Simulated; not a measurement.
# Atoms in Zn₃N₂

Zn₃N₂, cubic, space group Ia3̄ (No. 206); a = 9.689 Å. Cell and atoms were relaxed with PBEsol.

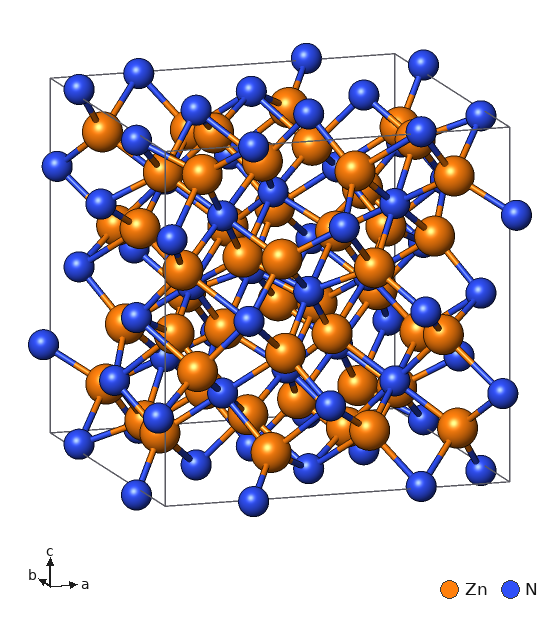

The frame is the conventional cell. Atoms beyond the cell are drawn where they complete the neighbours of those inside.

Each Zn has four N neighbours, three at 1.98–2.11 Å and one at 2.28 Å. Each N is bound to six Zn. Taken together, the bonds run through the whole crystal in three dimensions.

With 16 formula units in a cell of 909.5 Å³ the density is 6.55 g/cm³.

Run time: 2.8 min on 4 threads of Intel Xeon Platinum 8375C at 2.90GHz (Ice Lake), shared host (cell relaxation, PBEsol, Zn3N2, 40 atoms, k-mesh 6×6×6, cutoff 420 eV).
